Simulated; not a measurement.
# The substitutional impurity Na_C in C (Fd-3m) at charge +1

Wanted: the geometry of Na_C at charge +1 in C (Fd-3m), and the states that it brings. We take a cell of 128 host atoms with 1 C taken out and 1 Na put in.

Program: an electronic-structure code. Level of theory: plane-wave PAW DFT, PBEsol; relaxation and single points of a defect supercell at fixed charge in a uniform background. Results are calculated unless marked as measured.

**1. Set-up**

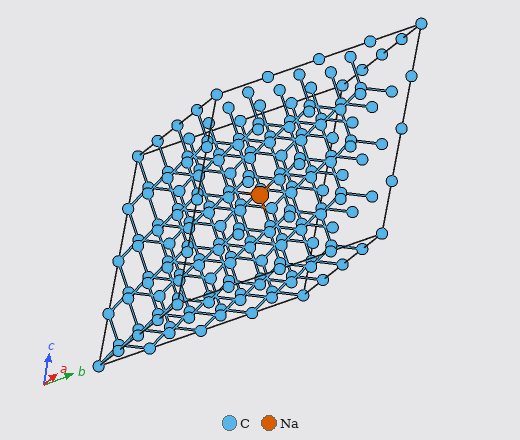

Start, viewed from a free direction; carbon blue, sodium orange. Bonds to atoms that aren't drawn are left out. Some periodic images of atoms are drawn too.

The cell holds 128 atoms: 127 C and 1 Na. Its edges and angles: a = 10.052 Å, b = 10.052 Å, c = 10.052 Å, α = 60.0°, β = 60.0°, γ = 60.0°. It derives from C (space group Fd-3m). Nearest the centre at fractional (0.500, 0.500, 0.500): Na85 at 0.00 Å, C86 at 1.54 Å, C84 at 1.54 Å, C78 at 1.54 Å, C54 at 1.54 Å, C87 at 2.51 Å, C83 at 2.51 Å, C79 at 2.51 Å. The cell carries charge +1.

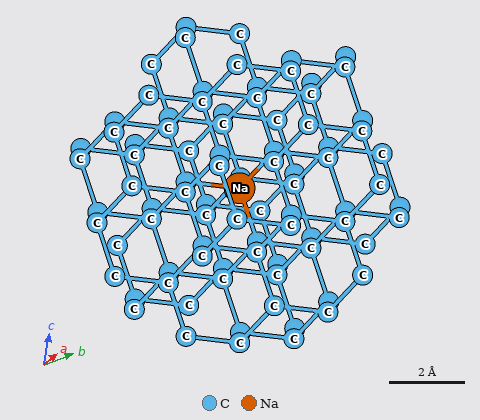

The atoms within 5 Å of the centre.

Known beforehand: the electronic dielectric constant, 5.87, and the static one, 5.87, from a response run on this crystal (DFPT, PBEsol) at that run's own cell.

The cell's shortest repeat is 10.1 Å.

The total moment is held at 2 μB.

**2. Relaxation, PBEsol**

Random displacements of about 0.05 Å break the site symmetry at the start, so that the relaxation can reach a distorted minimum if there is one. Forces are taken at one point at (¼, ¼, ¼). The cell holds 1 electron fewer than the neutral one, with a uniform background that keeps it neutral on the whole. The moment is locked at 2 μB to get this spin state; other moments, where tried, are runs of their own.

Input file qp1_M2.relax/input.yaml:

```yaml
crystal:
  lattice:
    - [0.0, 7.10752372, 7.10752372]
    - [7.10752372, 0.0, 7.10752372]
    - [7.10752372, 7.10752372, 0.0]
  atoms:
    - { symbol: C, position: [0.0, 0.0, 0.0] }
    - { symbol: C, position: [0.0625, 0.0625, 0.0625] }
[... 19 atom lines left out ...]
    - { symbol: C, position: [0.0625, 0.5625, 0.5625] }
[... 1 atom line left out ...]
    - { symbol: C, position: [0.0625, 0.5625, 0.8125] }
[... 21 atom lines left out ...]
    - { symbol: C, position: [0.3125, 0.3125, 0.5625] }
    - { symbol: C, position: [0.25, 0.25, 0.75] }
    - { symbol: C, position: [0.3125, 0.3125, 0.8125] }
[... 3 atom lines left out ...]
    - { symbol: C, position: [0.3125, 0.5625, 0.3125] }
    - { symbol: C, position: [0.25, 0.5, 0.5] }
    - { symbol: C, position: [0.3125, 0.5625, 0.5625] }
    - { symbol: C, position: [0.25, 0.5, 0.75] }
    - { symbol: C, position: [0.3125, 0.5625, 0.8125] }
[... 2 atom lines left out ...]
    - { symbol: C, position: [0.25, 0.75, 0.25] }
    - { symbol: C, position: [0.3125, 0.8125, 0.3125] }
    - { symbol: C, position: [0.25, 0.75, 0.5] }
    - { symbol: C, position: [0.3125, 0.8125, 0.5625] }
    - { symbol: C, position: [0.25, 0.75, 0.75] }
[... 6 atom lines left out ...]
    - { symbol: C, position: [0.5625, 0.0625, 0.5625] }
[... 1 atom line left out ...]
    - { symbol: C, position: [0.5625, 0.0625, 0.8125] }
[... 3 atom lines left out ...]
    - { symbol: C, position: [0.5625, 0.3125, 0.3125] }
    - { symbol: C, position: [0.5, 0.25, 0.5] }
    - { symbol: C, position: [0.5625, 0.3125, 0.5625] }
    - { symbol: C, position: [0.5, 0.25, 0.75] }
    - { symbol: C, position: [0.5625, 0.3125, 0.8125] }
[... 1 atom line left out ...]
    - { symbol: C, position: [0.5625, 0.5625, 0.0625] }
    - { symbol: C, position: [0.5, 0.5, 0.25] }
    - { symbol: C, position: [0.5625, 0.5625, 0.3125] }
    - { symbol: Na, position: [0.5, 0.5, 0.5] }
    - { symbol: C, position: [0.5625, 0.5625, 0.5625] }
    - { symbol: C, position: [0.5, 0.5, 0.75] }
    - { symbol: C, position: [0.5625, 0.5625, 0.8125] }
[... 1 atom line left out ...]
    - { symbol: C, position: [0.5625, 0.8125, 0.0625] }
    - { symbol: C, position: [0.5, 0.75, 0.25] }
    - { symbol: C, position: [0.5625, 0.8125, 0.3125] }
    - { symbol: C, position: [0.5, 0.75, 0.5] }
    - { symbol: C, position: [0.5625, 0.8125, 0.5625] }
[... 7 atom lines left out ...]
    - { symbol: C, position: [0.8125, 0.0625, 0.5625] }
[... 4 atom lines left out ...]
    - { symbol: C, position: [0.75, 0.25, 0.25] }
    - { symbol: C, position: [0.8125, 0.3125, 0.3125] }
    - { symbol: C, position: [0.75, 0.25, 0.5] }
    - { symbol: C, position: [0.8125, 0.3125, 0.5625] }
    - { symbol: C, position: [0.75, 0.25, 0.75] }
[... 2 atom lines left out ...]
    - { symbol: C, position: [0.8125, 0.5625, 0.0625] }
    - { symbol: C, position: [0.75, 0.5, 0.25] }
    - { symbol: C, position: [0.8125, 0.5625, 0.3125] }
    - { symbol: C, position: [0.75, 0.5, 0.5] }
[... 5 atom lines left out ...]
    - { symbol: C, position: [0.75, 0.75, 0.25] }
[... 4 atom lines left out ...]
    - { symbol: C, position: [0.8125, 0.8125, 0.8125] }
  host:
    repeats: [4, 4, 4]
    atoms:
      - { symbol: C, position: [0.0, 0.0, 0.0] }
      - { symbol: C, position: [0.25, 0.25, 0.25] }
total_charge: 1
basis:
  ecutwfc: 420
  xc_grid: 2
hamiltonian:
  xc: pbesol
  pseudopotentials: { kind: paw, paw: { folder: soft_1 }, xc_functional: pbe }
kpoints:
  mp_grid: { grid: [1, 1, 1], shift: [0.25, 0.25, 0.25] }
magnetization:
  spin_polarized: true
  initial_magnetization: 2
  spin_locking: { lock_magnetization: hard }
scf:
  occupations: { method: fixed }
  max_iter: 100
output:
  forces: true
  charged_corrections:
    epsilon: 5.87
    static_epsilon: 5.87
    defect_position: [0.5, 0.5, 0.5]
relax:
  f_tol: 0.02
  max_steps: 80
  random_displacement: { amplitude: 0.05, seed: 2630 }
checkpoint:
  write: "../qp1_M2.relax.run"
  compress: false
  write_wavefunctions: true
  write_every: 100000
```

Command:

```console
$ dft run input.yaml --threads 4 --pin off --max-ram 15073MiB --backend cpu --events-out ev --progress --plain --runs-dir out
```

Numbers of over 12 decimals in the logs are rounded to 6 here.

Log:

```text
[... repeated set-up lines and file paths are left out, and long positions are rounded to six places ...]
Engine: dft, aarch64-unknown-linux-gnu
Pseudopotentials: kind: paw
Pseudopotential: C, paw, valence charge 4, recommended cutoff 420 eV (normal), soft_1/C.paw
Pseudopotential: Na, paw, valence charge 9, recommended cutoff 420 eV (normal), soft_1/Na.paw
Functional definition: PBEsol
  exchange = pbesol_x
  correlation = pbesol_c
Crystal: 128 atoms, lattice volume = 718.100 Å³
Basis set: ecut = 420 eV, 14163 PW (Γ), exchange–correlation on 144×144×144 points (8 copies of the dense FFT grid, shifted against one another)
Bands: 387, of which v1, the nominal top of the filled ones, is band 258 counted from 1 (257 counted from 0)
Symmetry: 1 space group operations
k-points: 1
Non-local potential: C, projectors of the file, l = 0: 2, l = 1: 2, l = 2: 1
Non-local potential: Na, projectors of the file, l = 0: 3, l = 1: 2, l = 2: 1
PAW form: soft (Blöchl's): semilocal exchange-correlation on the pseudo side does not see the compensation charge
PAW frozen core: C, regenerated for the run's functional, and the local potential with it (the file was generated under x = pbe(κ = 0.804, μ = 0.219515), c = pbe(β = 0.066725))
PAW frozen core: Na, regenerated for the run's functional, and the local potential with it (the file was generated under x = pbe(κ = 0.804, μ = 0.219515), c = pbe(β = 0.066725))
PAW one-centre angular grid: C, 110 points (default); XC on 64 Gauss nodes
PAW one-centre angular grid: Na, 110 points (default); XC on 64 Gauss nodes
Initial density: superposition of atomic densities (chi_scale 0.1, normalization cell, long waves kept (reshape's long-wave potential 0.25 eV rms))
Starting moments: Σ|m| = 2 μB on 128 of 128 sites
Initial wavefunctions: pseudopotential atomic-orbital guess
Functional: x = pbesol(κ = 0.804, μ = 0.123457), c = pbesol(β = 0.046)
SCF iter   1: F=—  HF=-32824.004341 eV  |F-HF|=—  |Δ(HF+E_count)|=         —  Δρ=7.49e-2 (↑7.49e-2 ↓7.34e-2)  dr2=1.66e2  dr2_m=1.83e-2  M=2.000 μB ∫|m|=2.000 μB  β_m=0.30  ethr=3.10e-3  ⟨swp⟩=5.0  Hψ=2588  notcnv=0  defer=250
preconditioner: auto → Resta (q_TF=auto, 2.582 Å⁻¹)  ε∞=4.3  [insulator: Δε(μ)=0.119 eV  Ē_g=17.103 eV  n_scr=180 (ndim 8)  ℏωp=31.2 eV  f_vac=0.000  ε∞_Penn≈4.3]
spin=Collinear: Resta preconditioning applied to the charge; magnetization (m = ρ↑ − ρ↓) channel mixes plain (no charge-response kernel on spin).
SCF iter   2: F=—  HF=-32799.402925 eV  |F-HF|=—  |Δ(HF+E_count)|=    2.46e1  Δρ=5.20e-2 (↑5.18e-2 ↓5.20e-2)  dr2=5.36e1  dr2_m=5.28e-1  M=2.000 μB ∫|m|=2.017 μB  β_m=0.47  ethr=3.10e-3  ⟨swp⟩=3.0  Hψ=1323  notcnv=0  defer=251
SCF iter   3: F=—  HF=-32784.777206 eV  |F-HF|=—  |Δ(HF+E_count)|=    1.46e1  Δρ=2.89e-2 (↑2.89e-2 ↓2.54e-2)  dr2=1.89e1  dr2_m=1.91e-1  M=2.000 μB ∫|m|=2.177 μB  β_m=0.60  ethr=3.10e-3  ⟨swp⟩=2.0  Hψ=1307  notcnv=0  defer=249
SCF iter   4: F=—  HF=-32780.329868 eV  |F-HF|=—  |Δ(HF+E_count)|=    4.45e0  Δρ=1.34e-2 (↑1.34e-2 ↓1.03e-2)  dr2=5.87e0  dr2_m=6.67e-2  M=2.000 μB ∫|m|=2.150 μB  β_m=0.49  ethr=3.10e-3  ⟨swp⟩=3.5  Hψ=1187  notcnv=0  defer=250
SCF iter   5: F=—  HF=-32779.429583 eV  |F-HF|=—  |Δ(HF+E_count)|=   9.00e-1  Δρ=5.08e-3 (↑5.08e-3 ↓3.31e-3)  dr2=5.62e-1  dr2_m=2.12e-2  M=2.000 μB ∫|m|=2.348 μB  β_m=0.74  ethr=1.14e-3  ⟨swp⟩=3.0  Hψ=703  notcnv=0  defer=253
SCF iter   6: F=—  HF=-32779.456558 eV  |F-HF|=—  |Δ(HF+E_count)|=   2.70e-2  Δρ=1.26e-2 (↑1.26e-2 ↓1.72e-3)  dr2=2.04e0  dr2_m=2.17e-1  M=2.000 μB ∫|m|=2.313 μB  β_m=0.74  ethr=1.09e-4  ⟨swp⟩=3.0  Hψ=1187  notcnv=0  defer=253
SCF iter   7: F=—  HF=-32779.468215 eV  |F-HF|=—  |Δ(HF+E_count)|=   1.17e-2  Δρ=4.36e-3 (↑4.36e-3 ↓1.09e-3)  dr2=3.02e-1  dr2_m=2.13e-2  M=2.000 μB ∫|m|=2.362 μB  β_m=0.60  ethr=1.09e-4  ⟨swp⟩=3.0  Hψ=814  notcnv=0  defer=254
SCF iter   8: F=—  HF=-32779.448670 eV  |F-HF|=—  |Δ(HF+E_count)|=   1.95e-2  Δρ=2.97e-3 (↑2.97e-3 ↓3.11e-4)  dr2=9.74e-2  dr2_m=1.48e-2  M=2.000 μB ∫|m|=2.336 μB  β_m=0.57  ethr=5.85e-5  ⟨swp⟩=2.5  Hψ=583  notcnv=0  defer=254
SCF iter   9: F=—  HF=-32779.445450 eV  |F-HF|=—  |Δ(HF+E_count)|=   3.22e-3  Δρ=2.17e-3 (↑2.17e-3 ↓4.11e-4)  dr2=4.48e-2  dr2_m=9.36e-3  M=2.000 μB ∫|m|=2.342 μB  β_m=0.78  ethr=1.89e-5  ⟨swp⟩=2.5  Hψ=832  notcnv=0  defer=254
SCF iter  10: F=—  HF=-32779.447975 eV  |F-HF|=—  |Δ(HF+E_count)|=   2.53e-3  Δρ=1.98e-3 (↑1.98e-3 ↓1.85e-4)  dr2=3.59e-2  dr2_m=7.52e-3  M=2.000 μB ∫|m|=2.323 μB  β_m=0.89  ethr=8.67e-6  ⟨swp⟩=3.0  Hψ=594  notcnv=0  defer=254
SCF iter  11: F=—  HF=-32779.451060 eV  |F-HF|=—  |Δ(HF+E_count)|=   3.08e-3  Δρ=1.11e-3 (↑1.11e-3 ↓1.68e-4)  dr2=1.10e-2  dr2_m=2.49e-3  M=2.000 μB ∫|m|=2.309 μB  β_m=0.95  ethr=6.96e-6  ⟨swp⟩=3.0  Hψ=795  notcnv=0  defer=254
SCF iter  12: F=—  HF=-32779.452809 eV  |F-HF|=—  |Δ(HF+E_count)|=   1.75e-3  Δρ=5.09e-4 (↑5.09e-4 ↓7.80e-5)  dr2=2.59e-3  dr2_m=5.09e-4  M=2.000 μB ∫|m|=2.319 μB  β_m=0.95  ethr=2.13e-6  ⟨swp⟩=3.0  Hψ=1066  notcnv=0  defer=252
SCF iter  13: F=—  HF=-32779.452234 eV  |F-HF|=—  |Δ(HF+E_count)|=   5.75e-4  Δρ=3.58e-4 (↑3.58e-4 ↓5.22e-5)  dr2=1.21e-3  dr2_m=2.56e-4  M=2.000 μB ∫|m|=2.338 μB  β_m=0.98  ethr=5.02e-7  ⟨swp⟩=2.5  Hψ=1293  notcnv=0  defer=249
SCF iter  14: F=—  HF=-32779.452316 eV  |F-HF|=—  |Δ(HF+E_count)|=   8.25e-5  Δρ=2.94e-4 (↑2.94e-4 ↓3.47e-5)  dr2=8.93e-4  dr2_m=1.54e-4  M=2.000 μB ∫|m|=2.355 μB  β_m=0.99  ethr=2.34e-7  ⟨swp⟩=2.5  Hψ=1051  notcnv=0  defer=249
SCF iter  15: F=—  HF=-32779.452307 eV  |F-HF|=—  |Δ(HF+E_count)|=   9.03e-6  Δρ=6.26e-5 (↑6.26e-5 ↓3.13e-5)  dr2=7.25e-5  dr2_m=5.43e-6  M=2.000 μB ∫|m|=2.344 μB  β_m=0.91  ethr=1.73e-7  ⟨swp⟩=2.5  Hψ=1051  notcnv=0  defer=249
SCF iter  16: F=—  HF=-32779.452304 eV  |F-HF|=—  |Δ(HF+E_count)|=   3.42e-6  Δρ=2.39e-5 (↑2.39e-5 ↓7.00e-6)  dr2=6.10e-6  dr2_m=8.94e-7  M=2.000 μB ∫|m|=2.349 μB  β_m=0.87  ethr=1.94e-9  ⟨swp⟩=2.5  Hψ=2604  notcnv=0
SCF iter  17: F=-32779.452303 eV  HF=-32779.452303 eV  |F-HF|=4.10e-7  |Δ(HF+E_count)|=   5.53e-7  Δρ=8.12e-6 (↑8.12e-6 ↓2.83e-6)  dr2=6.11e-7  dr2_m=1.51e-7  M=2.000 μB ∫|m|=2.348 μB  ethr=1.18e-9  ⟨swp⟩=3.0  Hψ=1814  notcnv=0
SCF 1 converged in 17 iterations: F = -32779.452303 eV  dr2 = 6.11e-7
  greatest PAW one-centre occupation: 1.260 electrons in one spin orbital (limit 2), on the Na atom at site 84 (counted from 0), in its partial waves of l = 1
relax step   1: F+E_penalty+E_count = -32779.45230261 eV  Δ(F+E_penalty+E_count) = +0.000e0 eV  max|allowed force component| = 1.445e1 eV/Å  Δτ_max = 0.0000 Å  (17 SCF iters, dr2 threshold 1.00e-5 eV, accepted)
[...]
relax step   6: F+E_penalty+E_count = -32800.45152457 eV  Δ(F+E_penalty+E_count) = -4.152e-2 eV  max|allowed force component| = 6.675e-2 eV/Å  Δτ_max = 0.0361 Å  (10 SCF iters, accepted)
relax step   7: F+E_penalty+E_count = -32800.44845922 eV  Δ(F+E_penalty+E_count) = +3.065e-3 eV  max|allowed force component| = 1.699e-1 eV/Å  Δτ_max = 0.0455 Å  (10 SCF iters, rejected (line search))
SCF iter   1: F=—  HF=-32800.456242 eV  |F-HF|=—  |Δ(HF+E_count)|=         —  Δρ=8.19e-4 (↑8.19e-4 ↓6.25e-4)  dr2=9.08e-3  dr2_m=7.98e-4  M=2.000 μB ∫|m|=2.637 μB  β_m=0.30  ethr=1.75e-5  ⟨swp⟩=5.5  Hψ=1471  notcnv=0  defer=254
SCF iter   2: F=—  HF=-32800.455242 eV  |F-HF|=—  |Δ(HF+E_count)|=   1.00e-3  Δρ=5.36e-4 (↑5.36e-4 ↓4.37e-4)  dr2=3.12e-3  dr2_m=3.55e-4  M=2.000 μB ∫|m|=2.633 μB  β_m=0.48  ethr=1.76e-6  ⟨swp⟩=2.0  Hψ=798  notcnv=0  defer=252
SCF iter   3: F=—  HF=-32800.454937 eV  |F-HF|=—  |Δ(HF+E_count)|=   3.05e-4  Δρ=3.94e-4 (↑3.94e-4 ↓1.68e-4)  dr2=2.49e-3  dr2_m=2.00e-4  M=2.000 μB ∫|m|=2.629 μB  β_m=0.44  ethr=6.04e-7  ⟨swp⟩=2.0  Hψ=1050  notcnv=0  defer=244
SCF iter   4: F=—  HF=-32800.454767 eV  |F-HF|=—  |Δ(HF+E_count)|=   1.70e-4  Δρ=6.37e-5 (↑6.37e-5 ↓6.11e-5)  dr2=3.72e-5  dr2_m=1.08e-5  M=2.000 μB ∫|m|=2.627 μB  β_m=0.55  ethr=4.83e-7  ⟨swp⟩=2.0  Hψ=1046  notcnv=0  defer=243
SCF iter   5: F=—  HF=-32800.454057 eV  |F-HF|=—  |Δ(HF+E_count)|=   7.10e-4  Δρ=2.59e-5 (↑2.59e-5 ↓2.10e-5)  dr2=3.38e-6  dr2_m=2.62e-6  M=2.000 μB ∫|m|=2.625 μB  β_m=0.77  ethr=7.20e-9  ⟨swp⟩=3.0  Hψ=1050  notcnv=0  defer=242
SCF iter   6: F=—  HF=-32800.454061 eV  |F-HF|=—  |Δ(HF+E_count)|=   3.82e-6  Δρ=1.69e-5 (↑1.69e-5 ↓1.05e-5)  dr2=3.65e-6  dr2_m=8.28e-7  M=2.000 μB ∫|m|=2.624 μB  β_m=0.84  ethr=6.55e-10  ⟨swp⟩=3.0  Hψ=1056  notcnv=0  defer=242
SCF iter   7: F=—  HF=-32800.454061 eV  |F-HF|=—  |Δ(HF+E_count)|=   4.94e-7  Δρ=1.24e-5 (↑1.24e-5 ↓2.79e-6)  dr2=1.90e-6  dr2_m=3.04e-7  M=2.000 μB ∫|m|=2.624 μB  β_m=0.83  ethr=6.55e-10  ⟨swp⟩=2.0  Hψ=1045  notcnv=0  defer=242
SCF iter   8: F=—  HF=-32800.454061 eV  |F-HF|=—  |Δ(HF+E_count)|=   7.82e-8  Δρ=3.45e-6 (↑3.45e-6 ↓2.34e-6)  dr2=1.06e-7  dr2_m=4.26e-8  M=2.000 μB ∫|m|=2.623 μB  β_m=0.92  ethr=3.68e-10  ⟨swp⟩=2.5  Hψ=837  notcnv=0  defer=242
iter 9 did not close the SCF: its close was put off for a magnetic moment that had not settled (scf_convergence_deferred on its scf_iter line)
SCF iter   9: F=-32800.454061 eV  HF=-32800.454061 eV  |F-HF|=2.50e-9  |Δ(HF+E_count)|=   4.88e-8  Δρ=9.69e-7 (↑9.69e-7 ↓4.41e-7)  dr2=6.07e-9  dr2_m=2.47e-9  M=2.000 μB ∫|m|=2.623 μB  β_m=0.96  ethr=1.94e-11  ⟨swp⟩=4.0  Hψ=1822  notcnv=0
SCF iter  10: F=-32800.454061 eV  HF=-32800.454061 eV  |F-HF|=7.13e-10  |Δ(HF+E_count)|=   2.76e-9  Δρ=2.00e-7 (↑2.00e-7 ↓1.83e-7)  dr2=9.54e-10  dr2_m=7.10e-11  M=2.000 μB ∫|m|=2.623 μB  ethr=1.18e-12  ⟨swp⟩=1.0  Hψ=1833  notcnv=0
SCF 8 converged in 10 iterations: F = -32800.454061 eV  dr2 = 9.54e-10
relax step   8: F+E_penalty+E_count = -32800.45406118 eV  Δ(F+E_penalty+E_count) = -2.537e-3 eV  max|allowed force component| = 1.963e-2 eV/Å  Δτ_max = 0.0223 Å  (10 SCF iters, accepted)
NSCF: frozen V_eff on 1 k-points
the band table was solved once a step of the walk had ended and its energy, with any forces and stress, was formed, with the checks that follow a solve (3662 applications of the Hamiltonian). They found nothing against the state; [...]
SCF converged after 10 iterations
Stability checked in part: among states of this total moment the steps that led to this state did not find it unstable. No probe was made; neither looks for a lower state of another moment (fixed_total_moment; see scf.lower_state_search)
Magnetization: 2.0000 μB (259.0000 up, 257.0000 down)
Absolute magnetization: 2.6296 μB (∫|ρ↑−ρ↓|, with the PAW one-centre terms)
Spin contamination: 0.0808 ħ² per cell (⟨S²⟩ above its minimum at these occupations)
Per-site moments (μB) at R_I (Å): [(-0.000151546, 0.634141), (0.000739497, 0.633898), (-0.000151443, 0.633606), [... 125 left out ...]
Free energy (F): -32800.454061 eV
Harris-Foulkes:  -32800.454061 eV  (|F-HF|=7.13e-10)
Internal energy: -32800.454061 eV  (E = F + TS)
E sigma→0 (E₀):  -32800.454061 eV
Fermi energy:    14.643667 (↑ 14.643667, ↓ 13.289101) eV
--- Per-component energies (eV) ---
  E_band       = 2150.888754
  E_kinetic    = 11566.163864
  E_local      = -8131.208667  (includes V_loc(G=0)·N_el)
  E_nonlocal   = 3202.334476
  E_hartree    = 2058.688522
  E_xc         = -6060.900586
  E_vxc        = -7510.811760  (∫ρ·V_xc dr)
  E_paw        = -12488.611516  (= ΣΔE_a)
  E_vpaw       = -1092.968797  (= ΣTr[D̂ρ^β])
  E_aug_tail   = 0.002594  (compensation charges beyond the density's cutoff)
  E_ewald      = -22949.657205
  E_core_change = 2.734456  (= ΣΔE_core)
  E_smearing   = -0.000000  (= −TS)
  E_closure    = 0.000000  (closes the sum)
  E_deformation_potential = 21.956870  (in the stress; not in F)
  Σ components = -32800.454061   (vs F -32800.454061, Δ=0.00e0)
--- Forces (eV/Å), atoms counted from 1 ---
  atom   1  C      0.00035819    -0.00202660    -0.00067961
  atom   2  C      0.00081078     0.00119233    -0.00105595
  [... 50 atoms left out ...]
  atom  53  C      0.00731919    -0.00508164    -0.00305736
  atom  54  C     -0.00246308    -0.01049438    -0.00655854
  atom  55  C      0.01135477    -0.01178759    -0.00446665
  [... 22 atoms left out ...]
  atom  78  C      0.00026258    -0.00792875    -0.01336856
  [... 4 atoms left out ...]
  atom  83  C      0.00211713    -0.00274716     0.00297247
  atom  84  C      0.00683394    -0.00721163    -0.01364865
  atom  85  Na     0.00974930     0.01826298     0.01963007
  atom  86  C      0.01035676     0.00350118     0.00338315
  [... 22 atoms left out ...]
  atom 109  C      0.00642728    -0.00553590     0.00101625
  [... 7 atoms left out ...]
  atom 117  C      0.00365489     0.00467283     0.00540349
  [... 11 atoms left out ...]
  max |Σ_I F_I| component: 1.78e-5 eV/Å
--- Charged-cell corrections in eV (Makov–Payne, q = +1.000 e, ε = 5.870) ---
  F (periodic)     = -32800.454061  (uncorrected; the corrections below are reported, never added to it)
  E_corr1          = +0.395605  (monopole, q²α_M/2εL)
  F Makov-Payne    = -32800.058456  (F + E_corr1; no measured alignment; for a localised charge, not one spread in a band: unchecked)
  no potential alignment in this run, which stands beside a crystal: run the host's input off dft write-host-input, and read the two finished runs by dft place-levels (neither reads a slab, a wire or a sheet, whose cell leaves a vacuum)
--- Band table (eV) ---
  k-point 0 ↑: bands = ["-37.7787", "-10.1846", "-10.1511", "-10.1494", [... 379 left out ...] "24.4843", "24.4848", "24.5411", "24.5526"]
  k-point 0 ↓: bands = ["-37.6998", "-10.1395", "-10.0123", "-10.0026", [... 379 left out ...] "24.5025", "24.5154", "24.5535", "24.5728"]
--- Relaxed structure (8 steps of the walk, 6 accepted, 0 SCFs on fresh bases) ---
  F+E_penalty+E_count = -32800.45406118 eV   max|allowed force component| = 1.963e-2 eV/Å
  atoms:
    - { symbol: C, position: [-0.000632, 0.000246, -6.862638211389935e-6] }
    - { symbol: C, position: [0.061878, 0.062774, 0.062510] }
    [... 50 atoms left out ...]
    - { symbol: C, position: [0.246499, 0.500926, 0.500692] }
    - { symbol: C, position: [0.265082, 0.578546, 0.578352] }
    - { symbol: C, position: [0.247446, 0.500568, 0.751422] }
    [... 22 atoms left out ...]
    - { symbol: C, position: [0.577221, 0.268484, 0.577105] }
    [... 4 atoms left out ...]
    - { symbol: C, position: [0.500595, 0.500949, 0.246280] }
    - { symbol: C, position: [0.577304, 0.577404, 0.268032] }
    - { symbol: Na, position: [0.496268, 0.501025, 0.500493] }
    - { symbol: C, position: [0.576868, 0.577208, 0.576977] }
    [... 22 atoms left out ...]
    - { symbol: C, position: [0.751749, 0.247450, 0.500313] }
    [... 7 atoms left out ...]
    - { symbol: C, position: [0.751862, 0.500820, 0.500574] }
    [... 11 atoms left out ...]
```

Wall time 4.9 min (4 threads of Arm Neoverse V2, shared host); peak memory 3.2 GiB.

(Part 1 of 2 ends here.)

[Logs are printed without paths, hosts, clocks, repeated set-up lines and the standing remarks that a program may print on its own settings, such as how far it seeks lower states.]

[Hosts, paths, dates, database ids (printed as entryN), source tags and the programs' standing remarks are cut or masked in the printed files.]

[A defect's name tells the site on which it was built; relaxed atoms can leave that site.]

[For some hosts the program warned that the k-mesh of the response run may be too coarse for force constants and the static dielectric constant; such warnings are not shown here.]
